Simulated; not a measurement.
Run report: Ag, single-point calculation

System: Ag (Fm-3m, 3 atoms in the cell).
Method: DFT PBE, scalar-relativistic, plane waves, PAW, no spin polarisation.

The structure derives from an entry of the Crystallography Open Database. It belongs to a series of runs on one base structure; here: bulk in the cell of the (1 1 1) plane. Figures and captions count atoms from 1; the log counts them from 0 in places.

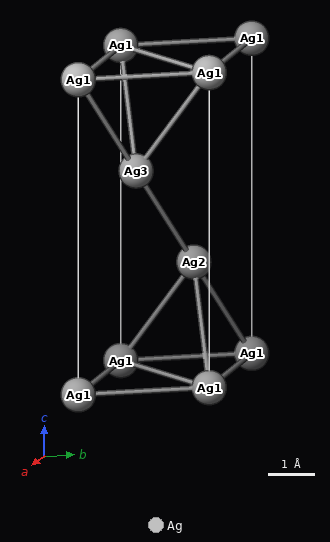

Figure 1. The structure (ball-and-stick view of the cell of the calculation, seen slightly off an axis; atoms are numbered from 1 in the order of the input). Near neighbours in the crystal (not all of them lie inside the picture): Ag has 12 Ag at 2.93 Å.

Input file
```yaml
crystal:
  lattice:
    - [2.9324981651, 0.0, 0.0]
    - [-1.4662490826, 2.5396179076, 0.0]
    - [0.0, 0.0, 7.1831241762]
  atoms:
    - { symbol: Ag, position: [0.0, 0.0, 0.0] }
    - { symbol: Ag, position: [0.3333333333, 0.6666666667, 0.3333333333] }
    - { symbol: Ag, position: [0.6666666667, 0.3333333333, 0.6666666667] }
basis:
  ecutwfc: 420
kpoints:
  mp_grid: { grid: [12, 12, 8] }
hamiltonian:
  xc: pbe
scf:
  occupations: { method: gaussian, width: 0.1 }
output:
  forces: true
  stress: true
  eigenvalues: true
```

Hardware: 2 threads of Arm Neoverse N1, 24 GiB of memory available, shared host.

Command:
```bash
dft run input.yaml --threads 2 --pin off --max-ram 5120MiB --backend cpu --events-out ev --progress --plain --runs-dir out
```

What the program printed
```
Engine: dft, aarch64-unknown-linux-gnu
Pseudopotentials: kind: paw
Pseudopotential: Ag, paw, valence charge 19, recommended cutoff 420 eV (normal), Ag.paw
Functional definition: PBE
  parameter kappa = 0.804
  parameter beta = 0.06672455060314922
  exchange = pbe_x(kappa = kappa, mu = beta*pi^2/3)
  correlation = pbe_c(beta = beta)
Crystal: 3 atoms, lattice volume = 53.496 Å³
Basis set: ecut = 420 eV, 1033 PW (Γ), exchange–correlation on 40×40×100 points (8 copies of the dense FFT grid, shifted against one another)
Bands: 35, of which v1, the nominal top of the filled ones, is band 29 counted from 1 (28 counted from 0)
Symmetry: 36 space group operations
Space group: Fm-3m (ITA 225), of the structure as read, at distance tolerance 3.8e-5 Å
k-points: 131 of 1152
Non-local potential: Ag, projectors of the file, l = 0: 3, l = 1: 2, l = 2: 2, l = 3: 1
PAW form: soft (Blöchl's): semilocal exchange-correlation on the pseudo side does not see the compensation charge
PAW one-centre angular grid: Ag, 590 points (default); XC on 64 Gauss nodes
Initial density: superposition of atomic densities (neutral atoms: chi_scale 0, normalization atom), corrected by the library's trained network
Initial wavefunctions: pseudopotential atomic-orbital guess
Functional: x = pbe(κ = 0.804, μ = 0.2195149727645171), c = pbe(β = 0.06672455060314922)
SCF iter   1: F=—  HF=-22771.654455 eV  |F-HF|=—  |Δ(HF+E_count)|=         —  Δρ=8.02e-4  dr2=5.98e-5  ethr=1.77e-3  ⟨swp⟩=5.5  Hψ=15508  notcnv=0  defer=34
preconditioner: auto → Kerker (q_TF=auto, 2.757 Å⁻¹)  [metal: Δε(μ)=0.020 eV  Ē_g=11.365 eV  σ=0.100 eV  W_gap=0.11  n_scr=24 (ndim 8)  ℏωp=29.2 eV  f_vac=0.000  D(μ)=0.94/eV (n_scr^D=4)]
SCF iter   2: F=—  HF=-22771.655583 eV  |F-HF|=—  |Δ(HF+E_count)|=   1.13e-3  Δρ=4.48e-4  dr2=1.80e-5  ethr=1.05e-7  ⟨swp⟩=3.0  Hψ=11402  notcnv=0  defer=41
SCF iter   3: F=—  HF=-22771.655697 eV  |F-HF|=—  |Δ(HF+E_count)|=   1.14e-4  Δρ=6.49e-5  dr2=9.32e-7  ethr=3.16e-8  ⟨swp⟩=2.0  Hψ=6547  notcnv=0  defer=41
SCF iter   4: F=—  HF=-22771.655699 eV  |F-HF|=—  |Δ(HF+E_count)|=   1.94e-6  Δρ=1.88e-5  dr2=1.31e-7  ethr=1.64e-9  ⟨swp⟩=2.0  Hψ=6544  notcnv=0  defer=41
iter 5 did not close the SCF: its close was put off for the readings that it lacked (scf_convergence_deferred on its scf_iter line)
SCF iter   5: F=-22771.655699 eV  HF=-22771.655699 eV  |F-HF|=3.42e-9  |Δ(HF+E_count)|=   8.35e-8  Δρ=5.10e-6  dr2=1.23e-8  ethr=2.29e-10  ⟨swp⟩=2.1  Hψ=6155  notcnv=0  defer=41
SCF iter   6: F=-22771.655699 eV  HF=-22771.655699 eV  |F-HF|=2.18e-10  |Δ(HF+E_count)|=  4.37e-10  Δρ=1.14e-6  dr2=5.54e-10  ethr=2.16e-11  ⟨swp⟩=5.2  Hψ=15441  notcnv=0
SCF 1 converged in 6 iterations: F = -22771.655699 eV  dr2 = 5.54e-10
  greatest PAW one-centre occupation: 1.000 electrons in one spin orbital (limit 2), on the Ag atom at site 2 (counted from 0), in its partial waves of l = 0
```

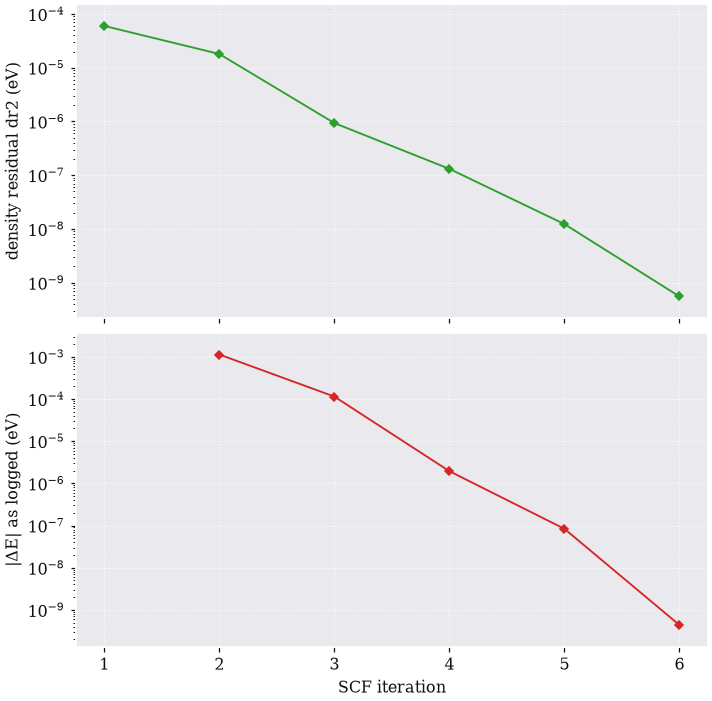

Figure 2. Convergence of the self-consistent field: density residual dr2 and size of the energy change against the SCF iteration. The residual falls at every step.

```
SCF converged after 6 iterations
Free energy (F): -22771.655699 eV
Harris-Foulkes:  -22771.655699 eV  (|F-HF|=2.18e-10)
Internal energy: -22771.650989 eV  (E = F + TS)
E sigma→0 (E₀):  -22771.653344 eV
Entropy (-TS):   -0.004710 eV (-1.570 meV/atom)
Fermi energy:    16.323197 eV
--- Per-component energies (eV) ---
  E_band       = -751.594067
  E_kinetic    = 1580.959606
  E_local      = -6790.355491  (includes V_loc(G=0)·N_el)
  E_nonlocal   = 240.131293
  E_hartree    = 3078.176789
  E_xc         = -554.180228
  E_vxc        = -704.106829  (∫ρ·V_xc dr)
  E_paw        = -11706.055975  (= ΣΔE_a)
  E_vpaw       = -1234.577330  (= ΣTr[D̂ρ^β])
  E_aug_tail   = 0.000985  (compensation charges beyond the density's cutoff)
  E_ewald      = -8620.327968
  E_smearing   = -0.004710  (= −TS)
  E_closure    = 0.000000  (closes the sum)
  Σ components = -22771.655699   (vs F -22771.655699, Δ=0.00e0)
--- Forces (eV/Å), atoms counted from 1 ---
  atom   1  Ag     0.00000000     0.00000000     0.00000000
  atom   2  Ag     0.00000000     0.00000000     0.00000000
  atom   3  Ag    -0.00000000     0.00000000    -0.00000000
  max |Σ_I F_I| component: 2.26e-27 eV/Å
--- Stress (GPa, compression-positive) ---
        0.252816      -0.000000       0.000000
       -0.000000       0.252816       0.000000
        0.000000       0.000000      -0.301775
  P = ⅓ Tr σ = 0.0680 GPa (0.680 kbar)
--- Band table (eV; the first three rows and the last of 131) ---
  k-point 0: bands = ["-75.4795", "-75.4692", "-75.4692", "-38.9890", "-38.9890", "-38.8997", "-38.8997", "-38.8997", "-38.8997", "-38.8861", "-38.8840", "-38.8840", "8.9120", "10.3655", "10.3655", "11.7416", "11.7426", "11.7426", "11.8478", "11.8478", "11.8478", "11.8478", "12.7015", "12.7015", "13.0932", "13.0932", "13.0932", "13.0932", "13.1913", "13.1913", "24.0510", "24.0510", "32.1105", "32.1105", "32.1628"]
  k-point 1: bands = ["-75.4792", "-75.4708", "-75.4677", "-39.0032", "-38.9726", "-38.9019", "-38.9019", "-38.8972", "-38.8972", "-38.8885", "-38.8843", "-38.8843", "8.9648", "10.3334", "10.3570", "11.7297", "11.7570", "11.7570", "11.7992", "11.7992", "11.8958", "11.8958", "12.4897", "12.6959", "12.6959", "12.9490", "12.9490", "13.2300", "13.2300", "14.0211", "22.5926", "25.5860", "31.8286", "32.1721", "32.4195"]
  k-point 2: bands = ["-75.4785", "-75.4726", "-75.4666", "-39.0140", "-38.9549", "-38.9036", "-38.9036", "-38.8954", "-38.8945", "-38.8945", "-38.8854", "-38.8854", "9.1202", "10.2506", "10.2947", "11.6984", "11.7591", "11.7591", "11.7971", "11.7971", "11.9303", "11.9303", "11.9876", "12.6822", "12.6822", "12.8187", "12.8187", "13.3416", "13.3416", "14.9050", "21.2658", "27.1627", "31.6085", "32.1169", "32.7009"]
  k-point 130: bands = ["-75.4623", "-75.4623", "-75.4623", "-38.9921", "-38.9921", "-38.9921", "-38.9582", "-38.9582", "-38.9582", "-38.9266", "-38.9266", "-38.9266", "11.1314", "11.1314", "11.1314", "11.1801", "11.1801", "11.1801", "11.7912", "11.7912", "11.7912", "12.5929", "12.5929", "12.5929", "13.4055", "13.4055", "13.4055", "19.9404", "19.9404", "19.9404", "20.5570", "20.5570", "20.5570", "26.2168", "26.2168"]
```

Results in brief

```tsv
quantity	value
outcome	converged
space group (tolerance 0.01 Å)	Fm-3m (225)
electrons treated	57
free energy	−22771.6557 eV
Fermi energy	16.323 eV
gap on the k-point mesh	none (metallic)
pressure	0.07 GPa
largest force (length of the vector)	under 0.001 eV/Å
wall time	8 s (CPU time 16 s)
peak memory	0.43 GiB
```
